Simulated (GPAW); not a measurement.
# Ba2HN: optical spectrum from first principles

Wanted: where Ba2HN starts to absorb, how strongly, and its refractive index.

Calculated with GPAW 26.7.0; DFT, PBE, plane-wave PAW (GPAW data sets), scalar-relativistic, RPA, optical limit.

## Step 1: Set-up

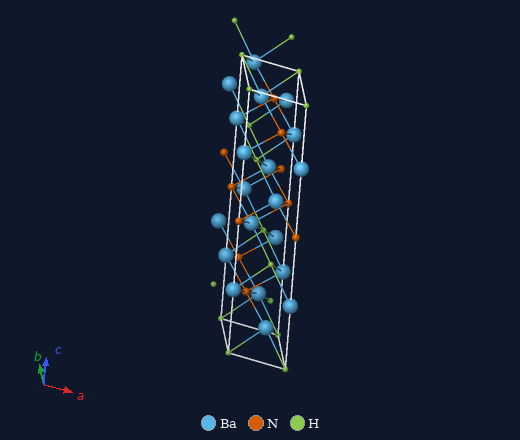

Start, viewed from a free direction; barium blue, nitrogen orange, hydrogen green. 1×2×1 cells are drawn. This picture shows the conventional cell, with its axes. Bonds to atoms that aren't drawn are left out. Some periodic images of atoms are drawn too.

## Step 2: Ground state

The self-consistent density comes first; it also tells whether there is a gap, which decides the occupations and the need for a Drude term.

This step: DFT, PBE, plane-wave PAW (GPAW data sets), scalar-relativistic, ground state (GPAW 26.7.0).

File gs.py:

```python
from ase import Atoms
from ase.dft.bandgap import bandgap
from gpaw import GPAW, PW, FermiDirac

atoms = Atoms(['Ba', 'Ba', 'N', 'H'],
              cell=[[2.013000000000, 1.162206091900, 6.831000000000],
                    [-2.013000000000, 1.162206091900, 6.831000000000],
                    [0.000000000000, -2.324412183800, 6.831000000000]],
              scaled_positions=[[0.759960000000, 0.759960000000, 0.759960000000],
                                [0.240040000000, 0.240040000000, 0.240040000000],
                                [0.500000000000, 0.500000000000, 0.500000000000],
                                [0.000000000000, 0.000000000000, 0.000000000000]],
              pbc=[True, True, True])
atoms.calc = GPAW(mode=PW(500), xc='PBE', kpts={'size': (7, 7, 7), 'gamma': True},
                  occupations=FermiDirac(0.05), maxiter=150, txt='gs.txt')
print('energy (eV)', atoms.get_potential_energy())
print('Fermi level (eV)', atoms.calc.get_fermi_level())
print('valence electrons', atoms.calc.get_number_of_electrons())
print('gap (eV)', bandgap(atoms.calc, output=None)[0])
print('direct gap (eV)', bandgap(atoms.calc, direct=True, output=None)[0])
atoms.calc.write('gs.gpw')
```

Run with:

```sh
$ OMP_NUM_THREADS=1 python gs.py
```

Numbers of over 12 decimals in the logs are rounded to 6 here.

The program printed:

```text
__  _  _
 | _ |_)|_||  |
 |__||  | ||/\| - 26.7.0

Versions:
  Python: 3.12.14
  ASE:    3.29.0
  Numpy:  2.5.5
  Scipy:  1.18.1
  Libxc:  7.0.0

Input parameters:
  mode=PW(ecut=500.0),
  kpts=MonkhorstPack(size=(7, 7, 7), gamma=True),
  maxiter=150,
  occupations=Occupations(name='fermi-dirac', width=0.05, fixmagmom=False),
  xc=XC(name='PBE')

Diagonalizing LCAO Hamiltonian
Converting LCAO to pw mode

       Ba

       N

       Ba

       H

Atoms  # Å, Bohr magnetons
|   | symbol |         x |         y |         z |    initial magnetic moments |
| 0 |     Ba |  0.000000 | -0.000000 | 15.573860 | ( 0.0000,  0.0000,  0.0000) |
| 1 |     Ba | -0.000000 | -0.000000 |  4.919140 | ( 0.0000,  0.0000,  0.0000) |
| 2 |      N |  0.000000 |  0.000000 | 10.246500 | ( 0.0000,  0.0000,  0.0000) |
| 3 |      H |  0.000000 |  0.000000 |  0.000000 | ( 0.0000,  0.0000,  0.0000) |

Unit cell  # Å
| periodic |         x |         y |        z |  lengths |    angles |
|      yes |  2.013000 |  1.162206 | 6.831000 | 7.215639 | 32.398359 |
|      yes | -2.013000 |  1.162206 | 6.831000 | 7.215639 | 32.398359 |
|      yes |  0.000000 | -2.324412 | 6.831000 | 7.215639 | 32.398359 |

Number of symmetries: 12
Symmetry operations  # r_c * U_cc + t_c -> r_c
|    | kind |            matrix            |
|  0 |  E   |  1, 0, 0,  0, 1, 0,  0, 0, 1 |
|  1 |  σ   |  1, 0, 0,  0, 0, 1,  0, 1, 0 |
|  2 |  σ   |  0, 1, 0,  1, 0, 0,  0, 0, 1 |
|  3 |  C3  |  0, 1, 0,  0, 0, 1,  1, 0, 0 |
|  4 |  C3  |  0, 0, 1,  1, 0, 0,  0, 1, 0 |
|  5 |  σ   |  0, 0, 1,  0, 1, 0,  1, 0, 0 |
|  6 |  C2  |  0, 0,-1,  0,-1, 0, -1, 0, 0 |
|  7 |  S6  |  0, 0,-1, -1, 0, 0,  0,-1, 0 |
|  8 |  S6  |  0,-1, 0,  0, 0,-1, -1, 0, 0 |
|  9 |  C2  |  0,-1, 0, -1, 0, 0,  0, 0,-1 |
| 10 |  C2  | -1, 0, 0,  0, 0,-1,  0,-1, 0 |
| 11 |  i   | -1, 0, 0,  0,-1, 0,  0, 0,-1 |

BZ-sampling:
  Number of BZ points: 343
  Number of IBZ points: 44

  Monkhorst-Pack size: [7, 7, 7]
  Monkhorst-Pack shift: [0, 0, 0]

K-points  # in reciprocal-cell coordinates
|     |                                coordinates |     weight |
|   0 | (  0.00000000,   0.00000000,   0.00000000) | 0.00291545 |
|   1 | (  0.14285714,   0.00000000,  -0.14285714) | 0.01749271 |
|   2 | (  0.14285714,   0.00000000,   0.00000000) | 0.01749271 |
|   3 | (  0.14285714,   0.14285714,  -0.14285714) | 0.01749271 |
|   4 | (  0.14285714,   0.14285714,   0.00000000) | 0.01749271 |
|   5 | (  0.14285714,   0.14285714,   0.14285714) | 0.00583090 |
|   6 | (  0.28571429,  -0.14285714,  -0.14285714) | 0.01749271 |
|   7 | (  0.28571429,   0.00000000,  -0.28571429) | 0.01749271 |
|   8 | (  0.28571429,   0.00000000,  -0.14285714) | 0.03498542 |
|   9 | (  0.28571429,   0.00000000,   0.00000000) | 0.01749271 |
| ... |                                            |            |
|  43 | (  0.42857143,   0.42857143,   0.42857143) | 0.00583090 |

Plane wave coefficients: 2464
Cutoff: 500.0 eV

Spin-components: 1 (collinear spins)
Bands:           15
Projectors:      20
Spin-degeneracy: 2
Datatype:        complex128

Parallelization:
  kpt:    1
  domain: 1
  band:   1

Density:
  Valence electrons: 26.0
  Components: 1
  Grid points: [40 40 40]
  Charge: 0.0  # |e|

Potential:
  Grid points: [40 40 40]

species:
  Ba:
    name:    Barium
    id:
    Z:       56.0
    valence: 10
    core:    46
    charge:  0.0  # [|e|]
    compensation charges:
      type: gauss
      rc: 0.37  # [Å]
      lmax: 2
    cutoffs:
      filter: 2.06  # [Å]
      core: 2.33  # [Å]
    projectors
    | kind |    occ | energy [eV] | rcut [Å] |
    |   5s |  2.000 |     -33.644 |    1.164 |
    |   6s |  2.000 |      -3.229 |    1.164 |
    |   5p |  6.000 |     -18.744 |    1.164 |
    |    p |        |       0.000 |    1.164 |
    |    d |        |       0.000 |    1.164 |
    |    d |        |      27.211 |    1.164 |

    Using partial waves for Ba as LCAO basis

  N:
    name:    Nitrogen
    id:
    Z:       7.0
    valence: 5
    core:    2
    charge:  0.0  # [|e|]
    compensation charges:
      type: gauss
      rc: 0.18  # [Å]
      lmax: 2
    cutoffs:
      filter: 1.11  # [Å]
      core: 0.96  # [Å]
    projectors
    | kind |    occ | energy [eV] | rcut [Å] |
    |   2s |  2.000 |     -18.583 |    0.603 |
    |   2p |  3.000 |      -7.089 |    0.529 |
    |    s |        |       8.629 |    0.603 |
    |    p |        |      20.123 |    0.529 |
    |    d |        |       0.000 |    0.577 |

    Using partial waves for N as LCAO basis

  H:
    name:    Hydrogen
    id:
    Z:       1.0
    valence: 1
    core:    0
    charge:  0.0  # [|e|]
    compensation charges:
      type: gauss
      rc: 0.15  # [Å]
      lmax: 2
    cutoffs:
      filter: 0.85  # [Å]
      core: 0.53  # [Å]
    projectors
    | kind |    occ | energy [eV] | rcut [Å] |
    |   1s |  1.000 |      -6.494 |    0.476 |
    |    s |        |      20.717 |    0.476 |
    |    p |        |       0.000 |    0.476 |

    Using partial waves for H as LCAO basis

Reference energy: -444049.896689  # eV

eigensolver:
  PPCG
  Converge bands: occupied
  niter=2

density mixing:
  MSR1-Mixer
  Pratt-step length: 0.05
  Maximum mixing coefficient: 0.75
  Old densities: 10
  SVD Regularization: 0.005
  Good broyden scale: 1.0
  Trust region scale: 1.0
  Backstep threshold: 4.0
  History deletion threshold: 6.0
  Fourier metric: weight=20.0, sigma=0.015

occupation numbers:
  Fermi-Dirac:
    width: 0.0500  # eV

poisson solver:
  ecut: 4000.0  # eV

xc functional:
  name: PBE with 2 nearest neighbor stencil

convergence criteria:
- Maximum [total energy] change in last 3 cyles: 0.0005 eV / valence electron
- Maximum integral of absolute [dens]ity change: 0.0001 electrons / valence electron
- Maximum integral of absolute [eigenst]ate change: 4e-08 eV^2 / valence electron
maximum number of iterations: 150

SCF iterations
|iter     |      energy | eigst |  dens |
|iter:   1||  -20.504132 | -0.09 |       |
|iter:   2||  -19.261425 | -1.20 | -0.81 |
|iter:   3||  -16.980782 | -0.23 | -0.87 |
|iter:   4||  -16.879240 | -1.33 | -1.26 |
|iter:   5||  -16.861662 | -2.52 | -1.51 |
|iter:   6||  -16.867347 | -2.81 | -2.06 |
|iter:   7||  -16.866919c| -3.16 | -2.48 |
|iter:   8||  -16.866935c| -4.55 | -2.92 |
|iter:   9||  -16.866951c| -5.07 | -3.46 |
|iter:  10||  -16.866946c| -6.01 | -3.78 |
|iter:  11||  -16.866947c| -6.42 | -4.30c|
|iter:  12||  -16.866947c| -7.62c| -4.53c|

Converged in 12 steps
SCF loop duration: 143.775 s (11.981 s/step)
Energy contributions relative to reference atoms: (reference = -444049.896689)

Energy contributions:
  Kinetic:          13.763241
  Coulomb:          -8.036230
  Zero:             -0.183242
  External:          0.000000
  Xc:              -22.410715
  Entropy:          -0.000001
  Spinorbit:         0.000000
  ----------------------------
  Free energy:     -16.866947
  Extrapolated:    -16.866947

dipole moment: (0.000000, -0.000000, -10.083232)  # |e|*Ang

Fermi level: 7.231
Eigenvalues  # (at kpt = [0.000, 0.000, 0.000])
| band index |      eig [eV] | occ [0-2] |
|          0 |       -20.334 |     2.000 |
|        ... |               |           |
|          5 |        -5.072 |     2.000 |
|          6 |        -5.032 |     2.000 |
|          7 |        -5.032 |     2.000 |
|          8 |        -3.448 |     2.000 |
|          9 |         3.726 |     2.000 |
|         10 |         5.156 |     2.000 |
|         11 |         6.004 |     2.000 |
|         12 |         6.004 |     2.000 |
|         13 |         9.938 |     0.000 |
|         14 |         9.994 |     0.000 |

Gap: 1.183 eV
Transition (v -> c):
  (s=0, k=27, n=12, [0.43, 0.14, -0.29]) -> (s=0, k=40, n=13, [0.43, 0.43, 0.00])
Direct/indirect transitions are different
Direct gap: 1.340 eV
Transition at: (s=0, k=39, n=12, [0.43, 0.43, -0.14])

--- standard output ---
energy (eV) -16.866947
Fermi level (eV) 7.231275
valence electrons 26.0
gap (eV) 1.182727
direct gap (eV) 1.340321
```

Wall time 2.6 min (1 thread of AMD EPYC (Zen 3), shared host); peak memory 0.25 GiB.

Numbers from this step:

* energy: -16.87 eV
* Fermi energy: 7.231 eV
* gap on the k-mesh: 1.183 eV
* direct gap on the mesh: 1.340 eV
* electrons: 26

There is a gap, 1.18 eV on this mesh (points off the mesh can give less), so no carriers' term is needed.

## Step 3: Bands for the response

At the fixed density, many empty bands are solved on the mesh of the response, since the spectrum sums over them.

This step: DFT, PBE, plane-wave PAW (GPAW data sets), scalar-relativistic, bands at fixed density (GPAW 26.7.0).

File nscf.py:

```python
from ase.dft.bandgap import bandgap
from gpaw import GPAW, FermiDirac

calc = GPAW('gs.gpw').fixed_density(kpts={'size': (9, 9, 9), 'gamma': True}, nbands=63, convergence={'bands': 57},
                                    occupations=FermiDirac(0.001), txt='nscf.txt')
print('gap (eV)', bandgap(calc, output=None)[0])
print('direct gap (eV)', bandgap(calc, direct=True, output=None)[0])
print('top band over the Fermi level (eV)', min(calc.get_eigenvalues(kpt=k)[56] for k in range(len(calc.get_ibz_k_points()))) - calc.get_fermi_level())
calc.write('full.gpw', mode='all')
```

Run with:

```sh
$ OMP_NUM_THREADS=1 python nscf.py
```

The program printed:

```text
Diagonalizing LCAO Hamiltonian
Converting LCAO to pw mode
convergence criteria:
- Maximum integral of absolute [eigenst]ate change: 4e-08 eV^2 / valence electron
maximum number of iterations: 150

SCF iterations
|iter     |      energy | eigst |  dens |
|iter:   1||             | +3.73 |       |
|iter:   2||             | +2.48 |       |
|iter:   3||             | +1.41 |       |
|iter:   4||             | +0.05 |       |
|iter:   5||             | -1.00 |       |
|iter:   6||             | -1.96 |       |
|iter:   7||             | -2.63 |       |
|iter:   8||             | -3.48 |       |
|iter:   9||             | -4.14 |       |
|iter:  10||             | -4.99 |       |
|iter:  11||             | -5.67 |       |
|iter:  12||             | -6.39 |       |
|iter:  13||             | -6.88 |       |
|iter:  14||             | -7.26 |       |
|iter:  15||             | -7.51c|       |
SCF steps: 15
  __  _  _
 | _ |_)|_||  |
 |__||  | ||/\| - 26.7.0

Versions:
  Python: 3.12.14
  ASE:    3.29.0
  Numpy:  2.5.5
  Scipy:  1.18.1
  Libxc:  7.0.0

Input parameters:
  mode=PW(ecut=500.0),
  convergence={'bands': 57},
  gpts=array([40, 40, 40]),
  kpts=MonkhorstPack(size=(9, 9, 9), gamma=True),
  maxiter=150,
  nbands=63,
  occupations=Occupations(name='fermi-dirac', width=0.001, fixmagmom=False),
  parallel={},
  xc=XC(name='PBE')

--- standard output ---
gap (eV) 1.125272
direct gap (eV) 1.339222
top band over the Fermi level (eV) 25.798797
```

Elapsed: 16 min, on 1 thread; peak memory 0.49 GiB.

This step gave:

```
gap on the k-mesh      : 1.125 eV
direct gap on the mesh : 1.339 eV
```

## Step 4: Dielectric function, RPA

Local fields let the induced charge screen the field inside the cell, which as a rule lowers ε, most along directions where the density is uneven.

This step: DFT, PBE, plane-wave PAW (GPAW data sets), scalar-relativistic, RPA, optical limit (GPAW 26.7.0).

File df.py:

```python
from gpaw.response.df import DielectricFunction

df = DielectricFunction('full.gpw', frequencies={'type': 'nonlinear', 'domega0': 0.03, 'omega2': 8},
                        ecut=50,
                        eta=0.15,
                        nbands=57,
                        txt='df.txt')
for direction in ['x', 'z']:
    df.get_dielectric_function(xc='RPA', direction=direction, filename=f'df_{direction}.csv')
```

Run with:

```sh
$ OMP_NUM_THREADS=1 python df.py
```

The program printed:

```text
Using integrator: PointIntegrator
NonLinearFrequencyDescriptor(from 0.000 to 56.600 eV, 481 points)
Nonperiodic BCs:  [False False False]
Using integrator: PointIntegrator
NonLinearFrequencyDescriptor(from 0.000 to 56.600 eV, 481 points)
Nonperiodic BCs:  [False False False]

Calculating chi0 body with:
    Ground state adapter containing:
    Number of spins: 1
    Number of kpoints: 729
    Number of irreducible kpoints: 85
    Number of completely occupied states: 13
    Number of partially occupied states: 13

    Linear response parametrization:
    q_c: [0.0, 0.0, 0.0]
    Number of frequency points: 481
    Planewave cutoff: 50.0
    Number of bands: 57
    Number of planewaves: 73
    Broadening (eta): 0.15

Integrating chi0 body.

Symmetries of q_c:
    Direct symmetries (Uq -> q): 12
    Indirect symmetries (TUq -> q): 0
In total 12 allowed symmetries.

85 groups of equivalent kpoints. 88.340192% reduction.

Integral kind: spectral function

Calculating chi0 optical extensions with:
    Ground state adapter containing:
    Number of spins: 1
    Number of kpoints: 729
    Number of irreducible kpoints: 85
    Number of completely occupied states: 13
    Number of partially occupied states: 13

    Linear response parametrization:
    Number of frequency points: 481
    Planewave cutoff: 50.0
    Number of bands: 57
    Number of planewaves: 73
    Broadening (eta): 0.15
Integrating chi0 head and wings.

Symmetries of q_c:
    Direct symmetries (Uq -> q): 12
    Indirect symmetries (TUq -> q): 0
In total 12 allowed symmetries.

85 groups of equivalent kpoints. 88.340192% reduction.

Integral kind: spectral function wings
```

It took 4.4 min on 1 thread; peak memory 0.42 GiB.

Read-outs, printed or worked out from the files:

| Item | Value |
| --- | --- |
| electronic dielectric constant ε∞, mean over x, y and z (by symmetry where fewer were run) | 6.398 |
| main peak of Im epsilon, first axis | 3.079 eV |
| centre of weight of the strongest loss peak in the window | 10.30 eV |

Some rows of df_x.csv (energy; Re and Im without local fields; Re and Im with them):

```text
0.000000, 7.385907, 0.000000, 6.653782, 0.000000
0.429336, 7.502761, 0.086312, 6.754389, 0.074139
0.878195, 7.939384, 0.233016, 7.127789, 0.197608
1.347938, 9.064178, 0.865810, 8.080249, 0.699240
1.840057, 9.497835, 3.118832, 8.574511, 2.621295
2.356191, 7.990165, 5.977311, 7.635231, 5.174033
2.898142, 5.832273, 6.337893, 5.488261, 5.872118
3.467895, 4.216558, 5.545002, 3.849835, 5.126637
4.067647, 2.968335, 5.012799, 2.569398, 4.596676
4.699832, 3.327973, 5.925116, 3.091270, 5.105785
5.367152, 1.206055, 4.901543, 1.221685, 4.619286
6.072622, 0.494846, 4.133041, 0.497748, 3.902237
6.819608, 0.564174, 3.281362, 0.479652, 3.040174
7.611886, 0.299697, 3.196616, 0.319469, 3.111209
8.453705, -0.114327, 2.305012, -0.254981, 2.220154
9.349861, 0.159029, 1.400131, -0.064008, 1.376484
10.305790, 0.753308, 1.053600, 0.452604, 1.012762
11.327680, 1.229641, 0.775638, 0.634002, 0.727384
12.422601, 1.647519, 1.131860, 1.075376, 0.744213
13.598673, 2.320486, 2.654686, 1.530731, 1.157010
```

[end of part 1 of 2]

[Machine, clock and banner lines and Python warnings are left out of the logs.]

[Logs are printed without paths, hosts, clocks, repeated set-up lines and the standing remarks that a program may print on its own settings, such as how far it seeks lower states.]

[Hosts, paths, dates, database ids (printed as entryN), source tags and the programs' standing remarks are cut or masked in the printed files.]
